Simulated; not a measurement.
## Single-point calculation of Cr

The run: single-point calculation of Cr (I4/mmm, 1 atom in the cell). Method and program: DFT, LDA, PAW with the program's default frozen-core files, scalar-relativistic, spin-polarised.

The structure derives from an entry of the Crystallography Open Database. It belongs to a series of runs on one base structure; here: stretched by +2 % along [0.0, 0.0, 1.0] at fixed volume; collinear moments without spin-orbit coupling, PAW files. Figures and captions count atoms from 1; the log counts them from 0 in places.

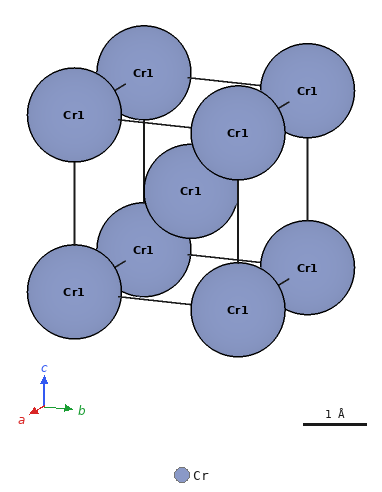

**Figure 1.** The structure as given in the input (spheres-only view of the cell 2 times as large as that of the calculation, set on its symmetry axes, seen slightly off an axis; atoms are numbered from 1 in the order of the input).

Input:
```yaml
crystal:
  lattice:
    - [-1.4277432496, 1.4277432496, 1.470789]
    - [1.4277432496, -1.4277432496, 1.470789]
    - [1.4277432496, 1.4277432496, -1.470789]
  atoms:
    - { symbol: Cr, position: [0.0, 0.0, 0.0], spin: 3.0 }
magnetization:
  spin_polarized: true
kpoints:
  mp_grid: { grid: [15, 15, 15] }
scf:
  occupations: { method: fermi_dirac, width: 0.05 }
  lower_state_search: "off"
hamiltonian:
  xc: lda
  pseudopotentials: { kind: paw }
output:
  forces: true
  stress: true
  eigenvalues: true
  write_density: true
  write_potential: true
  elf: true
  volumetric_format: npy
```

Run on 2 threads of Intel Xeon (Granite Rapids), 32 GiB of memory available, shared host.

Run as:
```bash
dft run input.yaml --threads 2 --pin off --max-ram 4096MiB --backend cpu --events-out ev --progress --plain --runs-dir out
```

What the program printed:
```
Engine: dft, x86_64-unknown-linux-gnu
Pseudopotentials: kind: paw
Pseudopotential: Cr, paw, valence charge 14, recommended cutoff 420 eV (normal), Cr.paw
Functional definition: SPW92
  exchange = slater_x
  correlation = pw_c
Crystal: 1 atoms, lattice volume = 11.993 Å³
Basis set: ecut = 420 eV, 225 PW (Γ)
Bands: 13, of which v1, the nominal top of the filled ones, is band 7 counted from 1 (6 counted from 0)
Symmetry: 16 space group operations
Space group: I4/mmm (ITA 139), of the structure as read, at distance tolerance 2.3e-5 Å
Magnetic group: BNS 139.531 (UNI 1191), of the structure as read, at distance tolerance 2.3e-5 Å
k-points: 288 of 3375
Non-local potential: Cr, projectors of the file, l = 0: 3, l = 1: 2, l = 2: 3, l = 3: 1
PAW form: soft (Blöchl's): semilocal exchange-correlation on the pseudo side does not see the compensation charge
PAW frozen core: Cr, regenerated for the run's functional, and the local potential with it (the file was generated under x = pbe(κ = 0.804, μ = 0.2195149727645171), c = pbe(β = 0.06672455060314922))
PAW one-centre angular grid: Cr, 590 points (default); XC on 64 Gauss nodes
Initial density: superposition of atomic densities (chi_scale 0.1, normalization cell)
Starting moments: Σ|m| = 3 μB on 1 of 1 site
Initial wavefunctions: pseudopotential atomic-orbital guess
Functional: x = slater, c = lda
SCF iter   1: F=—  HF=-3323.596171 eV  |F-HF|=—  |Δ(HF+E_count)|=         —  Δρ=2.90e-1 (↑2.90e-1 ↓1.03e-1)  dr2=6.14e0  dr2_m=3.51e0  M=0.698 μB ∫|m|=0.699 μB  β_m=0.30  ethr=3.10e-3  ⟨swp⟩=3.9  Hψ=33676  notcnv=0
preconditioner: auto → none  [metal: Δε(μ)=0.012 eV  Ē_g=11.720 eV  σ=0.050 eV  W_gap=0.06  n_scr=0 (ndim 8)  ℏωp=26.3 eV  f_vac=0.000  D(μ)=1.08/eV (n_scr^D=12)]
SCF iter   2: F=—  HF=-3321.968604 eV  |F-HF|=—  |Δ(HF+E_count)|=    1.63e0  Δρ=1.35e-1 (↑1.35e-1 ↓1.29e-1)  dr2=7.86e-2  dr2_m=1.89e0  M=1.226 μB ∫|m|=1.226 μB  β_m=0.30  ethr=3.10e-3  ⟨swp⟩=2.0  Hψ=19106  notcnv=0  defer=488
Mixer restart at iter 2: flushing history
spin-set hold released at iteration 2 (the charge has settled, or the pull on large starting moments outlasts its swing): the magnetisation degrees of freedom join the quasi-Newton model from the next iteration; the mixer history was flushed
SCF iter   3: F=—  HF=-3322.243326 eV  |F-HF|=—  |Δ(HF+E_count)|=   2.75e-1  Δρ=1.26e-1 (↑1.26e-1 ↓1.17e-1)  dr2=5.29e-2  dr2_m=1.60e0  M=0.884 μB ∫|m|=0.884 μB  β_m=0.21  ethr=5.62e-4  ⟨swp⟩=2.0  Hψ=11683  notcnv=0  defer=462
SCF iter   4: F=—  HF=-3322.905360 eV  |F-HF|=—  |Δ(HF+E_count)|=   6.62e-1  Δρ=5.92e-2 (↑3.46e-2 ↓5.92e-2)  dr2=6.38e-2  dr2_m=2.33e-1  M=0.251 μB ∫|m|=0.254 μB  β_m=0.44  ethr=3.78e-4  ⟨swp⟩=2.4  Hψ=13342  notcnv=0  defer=462
SCF iter   5: F=—  HF=-3322.909985 eV  |F-HF|=—  |Δ(HF+E_count)|=   4.62e-3  Δρ=3.90e-2 (↑3.90e-2 ↓2.95e-2)  dr2=3.14e-2  dr2_m=1.21e-1  M=-0.213 μB ∫|m|=0.213 μB  β_m=0.51  ethr=3.78e-4  ⟨swp⟩=2.6  Hψ=15956  notcnv=0  defer=373
SCF iter   6: F=—  HF=-3322.959327 eV  |F-HF|=—  |Δ(HF+E_count)|=   4.93e-2  Δρ=6.74e-3 (↑6.27e-3 ↓6.74e-3)  dr2=7.27e-4  dr2_m=4.07e-3  M=-0.049 μB ∫|m|=0.049 μB  β_m=0.69  ethr=2.25e-4  ⟨swp⟩=2.1  Hψ=10642  notcnv=0  defer=373
SCF iter   7: F=—  HF=-3322.961873 eV  |F-HF|=—  |Δ(HF+E_count)|=   2.55e-3  Δρ=2.06e-3 (↑2.06e-3 ↓1.80e-3)  dr2=8.99e-5  dr2_m=3.53e-4  M=-0.016 μB ∫|m|=0.016 μB  β_m=0.84  ethr=5.20e-6  ⟨swp⟩=2.1  Hψ=13683  notcnv=0  defer=333
SCF iter   8: F=—  HF=-3322.962218 eV  |F-HF|=—  |Δ(HF+E_count)|=   3.45e-4  Δρ=9.51e-4 (↑9.51e-4 ↓6.21e-4)  dr2=4.37e-5  dr2_m=5.48e-5  M=-0.007 μB ∫|m|=0.007 μB  β_m=0.92  ethr=6.42e-7  ⟨swp⟩=2.5  Hψ=11227  notcnv=0  defer=333
SCF iter   9: F=—  HF=-3322.962250 eV  |F-HF|=—  |Δ(HF+E_count)|=   3.25e-5  Δρ=2.01e-4 (↑2.01e-4 ↓1.64e-4)  dr2=1.35e-6  dr2_m=3.05e-6  M=-0.002 μB ∫|m|=0.002 μB  β_m=0.84  ethr=3.12e-7  ⟨swp⟩=1.3  Hψ=7429  notcnv=0  defer=332
SCF iter  10: F=—  HF=-3322.962252 eV  |F-HF|=—  |Δ(HF+E_count)|=   1.54e-6  Δρ=4.62e-5 (↑4.62e-5 ↓4.44e-5)  dr2=3.84e-9  dr2_m=2.23e-7  M=-0.000 μB ∫|m|=0.000 μB  β_m=0.92  ethr=7.14e-10  ⟨swp⟩=6.8  Hψ=37491  notcnv=0
iter 11 did not close the SCF: its close was put off for a magnetic moment that had not settled (scf_convergence_deferred on its scf_iter line)
SCF iter  11: F=-3322.962252 eV  HF=-3322.962252 eV  |F-HF|=5.25e-9  |Δ(HF+E_count)|=   1.79e-7  Δρ=8.35e-6 (↑7.89e-6 ↓8.35e-6)  dr2=9.98e-9  dr2_m=3.52e-9  M=-0.000 μB ∫|m|=0.000 μB  β_m=0.96  ethr=2.74e-11  ⟨swp⟩=5.4  Hψ=26217  notcnv=0
iter 12 did not close the SCF: its close was put off for a magnetic moment that had not settled (scf_convergence_deferred on its scf_iter line)
SCF iter  12: F=-3322.962252 eV  HF=-3322.962252 eV  |F-HF|=5.05e-11  |Δ(HF+E_count)|=   1.67e-9  Δρ=9.14e-7 (↑9.14e-7 ↓4.05e-7)  dr2=6.18e-11  dr2_m=3.42e-11  M=0.000 μB ∫|m|=0.000 μB  β_m=0.95  ethr=2.74e-11  ⟨swp⟩=3.3  Hψ=28758  notcnv=0
SCF iter  13: F=-3322.962252 eV  HF=-3322.962252 eV  |F-HF|=2.73e-12  |Δ(HF+E_count)|=  5.46e-12  Δρ=2.12e-7 (↑1.15e-7 ↓2.12e-7)  dr2=4.26e-12  dr2_m=1.88e-12  M=0.000 μB ∫|m|=0.000 μB  ethr=1.00e-12  ⟨swp⟩=3.0  Hψ=25490  notcnv=0
WARN: the starting moments were not kept: the SCF closed with an absolute magnetisation of 1.3e-6 μB, where they sum to 3 μB in size (1 site). That is at most 0.1 of that sum. Measured as dr2_m measures the in/out step, that magnetisation stands 1.1e-12 eV from none, at or under the dr2_threshold of 1.0e-7 eV: it is no larger than a step whose dr2_m would equal this threshold. The system may hold no moment; this SCF shows only that its start led to no more than that. To try another start: raise the starting moments (crystal.atoms[].spin, magnetization.per_species, magnetization.initial_magnetization, or on a non-collinear deck that types none of these the spinor_matrix: blocks that start its atoms; where the total moment is fixed, keep their sum and leave initial_magnetization as it is; typed ones take the place of any that the run laid by itself, positive ones on a crystal's lanthanoids without a Hubbard term where scf.initial_density.shell_occupations: [] is typed) or, if the notice of its spin-set hold's release reads "site moments contracting" or "site moments show no strong build", lengthen the hold (scf.mixing.spin_hold: { on: { confirm: 4 } }). Each may lead to a state that holds a moment. A second SCF, from the converged charge density, with the starting moments and any scf.initial_density.shell_occupations laid on it anew, would have followed, and was not run: the deck does not ask for one (magnetization.retry_lost_moments is false, the default). To let it run, set magnetization.retry_lost_moments: true and run the deck again, where that key's refused combinations let it; where memory then withholds it, that run's warning says so.
SCF 1 converged in 13 iterations: F = -3322.962252 eV  dr2 = 4.26e-12
  greatest PAW one-centre occupation: 1.000 electrons in one spin orbital (limit 2), on the Cr atom at site 0 (counted from 0), in its partial waves of l = 0
```

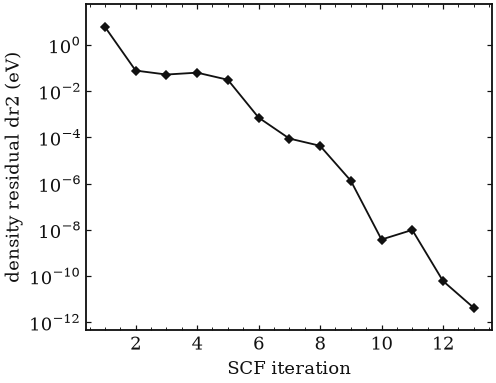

**Figure 2.** Convergence of the self-consistent field: density residual dr2 against the SCF iteration. The residual comes down, with one marked jump up, by a factor of about 2.5, at step 11.

```
SCF converged after 13 iterations
Magnetization: 0.0000 μB (7.0000 up, 7.0000 down)
Absolute magnetization: 0.0000 μB (∫|ρ↑−ρ↓|, with the PAW one-centre terms)
Spin contamination: 0.0000 ħ² per cell (⟨S²⟩ above its minimum at these occupations)
Per-site moments (μB) at R_I (Å): [(1.0423738510524844e-6, 1.030434730865195)]
Free energy (F): -3322.962252 eV
Harris-Foulkes:  -3322.962252 eV  (|F-HF|=2.73e-12)
Internal energy: -3322.953933 eV  (E = F + TS)
E sigma→0 (E₀):  -3322.958092 eV
Entropy (-TS):   -0.008319 eV (-8.319 meV/atom)
Fermi energy:    18.254477 eV
--- Per-component energies (eV) ---
  E_band       = -157.282992
  E_kinetic    = 342.541019
  E_local      = -1212.161713  (includes V_loc(G=0)·N_el)
  E_nonlocal   = 82.733843
  E_hartree    = 523.489916
  E_xc         = -138.805201
  E_vxc        = -178.041537  (∫ρ·V_xc dr)
  E_paw        = -1140.372540  (= ΣΔE_a)
  E_vpaw       = -239.334689  (= ΣTr[D̂ρ^β])
  E_aug_tail   = 0.000346  (compensation charges beyond the density's cutoff)
  E_ewald      = -1780.744729
  E_core_change = 0.365125  (= ΣΔE_core)
  E_smearing   = -0.008319  (= −TS)
  E_closure    = 0.000000  (closes the sum)
  Σ components = -3322.962252   (vs F -3322.962252, Δ=0.00e0)
--- Forces (eV/Å), atoms counted from 1 ---
  atom   1  Cr     0.00000000     0.00000000     0.00000000
  max |Σ_I F_I| component: 2.22e-31 eV/Å
--- Stress (GPa, compression-positive) ---
      -21.605805       0.000000      -0.000000
        0.000000     -21.605805       0.000000
        0.000000       0.000000     -29.881139
  P = ⅓ Tr σ = -24.3642 GPa (-243.642 kbar)
--- Band table (eV; the first three rows and the last of 576) ---
  k-point 0 ↑: bands = ["-52.9675", "-24.1416", "-24.1320", "-24.1320", "10.5597", "17.3188", "17.3188", "17.5444", "19.1739", "19.4116", "39.9034", "40.5457", "40.5457"]
  k-point 1 ↑: bands = ["-52.9594", "-24.1696", "-24.1539", "-24.1328", "10.7522", "17.2413", "17.4484", "17.5258", "19.1871", "19.3345", "40.0101", "40.0125", "40.4259"]
  k-point 2 ↑: bands = ["-52.9364", "-24.2750", "-24.1885", "-24.1351", "11.3069", "17.0273", "17.4397", "17.8253", "19.1809", "19.2284", "38.6185", "39.8803", "40.3001"]
  k-point 287 ↓: bands = ["-52.6548", "-24.7457", "-24.6949", "-24.6872", "14.1255", "14.2150", "20.4628", "20.5017", "20.6015", "28.0260", "28.3512", "29.0671", "34.7860"]
```

File rho_z.tsv:
```
# z_ang	rho[e/angstrom^3]	rho_spin[e/angstrom^3]
# format = dft-planar-average/11
# lattice	-1.427743250	1.427743250	1.470789000
# lattice	1.427743250	-1.427743250	1.470789000
# lattice	1.427743250	1.427743250	-1.470789000
# sites	1
# site	24	0.000000000	0.000000000	0.000000000
0.000000	2.572642e0	4.549867e-7
0.138779	2.426730e0	4.313623e-7
0.277558	2.043219e0	3.762603e-7
0.416337	1.551851e0	3.202405e-7
0.555116	1.086485e0	2.818943e-7
0.693895	7.299455e-1	2.597721e-7
0.832675	5.031087e-1	2.434849e-7
0.971454	3.839874e-1	2.299391e-7
1.110233	3.341389e-1	2.232470e-7
1.249012	3.215180e-1	2.221317e-7
1.387791	3.341389e-1	2.232470e-7
1.526570	3.839874e-1	2.299391e-7
1.665349	5.031087e-1	2.434849e-7
1.804128	7.299455e-1	2.597721e-7
1.942907	1.086485e0	2.818943e-7
2.081686	1.551851e0	3.202405e-7
2.220465	2.043219e0	3.762603e-7
2.359245	2.426730e0	4.313623e-7
```

File v_z.tsv:
```
# z_ang	v_es[eV]	v_tot_up[eV]	v_tot_dn[eV]
# format = dft-planar-average/11
# xc	lda
# density_cutoff_ev	1680
# datasets	Cr=:simpson_from_first_knot:soft:shift=-1658495
# lattice	-1.427743250	1.427743250	1.470789000
# lattice	1.427743250	-1.427743250	1.470789000
# lattice	1.427743250	1.427743250	-1.470789000
# sites	1
# site	24	0.000000000	0.000000000	0.000000000
0.000000	2.179748e0	-1.335059e1	-1.335058e1
0.138779	2.469660e0	-1.290818e1	-1.290817e1
0.277558	3.343918e0	-1.160335e1	-1.160335e1
0.416337	4.807282e0	-9.503499e0	-9.503497e0
0.555116	6.825588e0	-6.738699e0	-6.738697e0
0.693895	9.268147e0	-3.538786e0	-3.538783e0
0.832675	1.186741e1	-2.632235e-1	-2.632207e-1
0.971454	1.423342e1	2.623265e0	2.623268e0
1.110233	1.591366e1	4.623975e0	4.623978e0
1.249012	1.652470e1	5.342018e0	5.342021e0
1.387791	1.591366e1	4.623975e0	4.623978e0
1.526570	1.423342e1	2.623265e0	2.623268e0
1.665349	1.186741e1	-2.632235e-1	-2.632207e-1
1.804128	9.268147e0	-3.538786e0	-3.538783e0
1.942907	6.825588e0	-6.738699e0	-6.738697e0
2.081686	4.807282e0	-9.503499e0	-9.503497e0
2.220465	3.343918e0	-1.160335e1	-1.160335e1
2.359245	2.469660e0	-1.290818e1	-1.290817e1
```

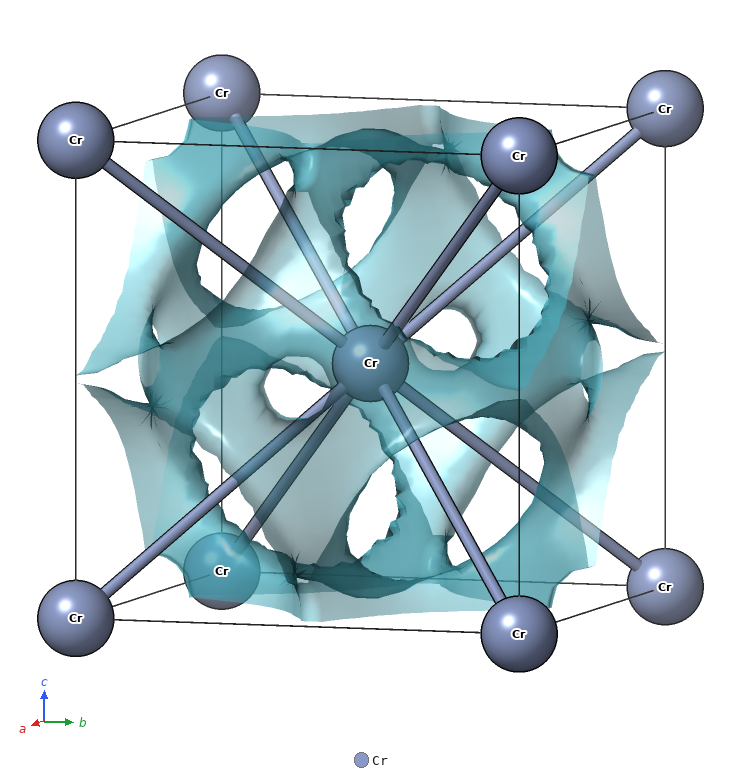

**Figure 3.** Isosurface of the ELF at 0.4 (cyan), seen slightly off an axis. Core shells and regions of very low density are left out. Sticks mark near contacts. The outline is the cell set on symmetry axes. Profiles from the grid: Cr–Cr (2.50 Å): the ELF is about 0.30 at the midpoint; no shared electron pair. In a PAW calculation such maps are meaningful between the atoms, not at the nuclei.

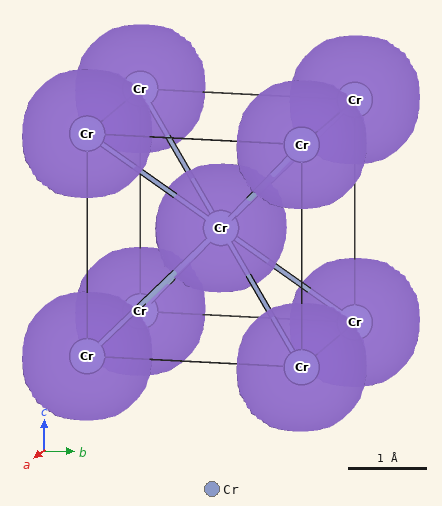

**Figure 4.** Isosurface of the valence charge density (pseudo) at 0.8 e/Å³ (purple), seen slightly off an axis. Sticks mark near contacts. The outline is the cell set on symmetry axes. At this value the density breaks into separate islands; it holds about 75 % of the electrons treated as valence (semicore included). It is pinched off along the Cr–Cr (2.50 Å) contacts. On the grid the lowest density along these lines, outside the cores, is 0.36 e/Å³ (Cr–Cr, 2.50 Å).

Results in brief:

```json
{"quantity": "outcome", "value": "converged"}
{"quantity": "space group (tolerance 0.01 Å)", "value": "I4/mmm (139)"}
{"quantity": "electrons treated", "value": "14"}
{"quantity": "free energy", "value": "−3322.9623 eV"}
{"quantity": "Fermi energy", "value": "18.254 eV"}
{"quantity": "net moment of the cell", "value": "0.00 μB"}
{"quantity": "integrated absolute moment", "value": "0.00 μB"}
{"quantity": "pressure", "value": "−24.36 GPa"}
{"quantity": "largest force (length of the vector)", "value": "under 0.001 eV/Å"}
{"quantity": "wall time", "value": "4.4 s (CPU time 7.8 s)"}
{"quantity": "peak memory", "value": "0.38 GiB"}
```

Notes:

The program warns: some starting moments were not kept. The cell is under a tension of 24 GPa at this level, so it is not at its equilibrium volume.
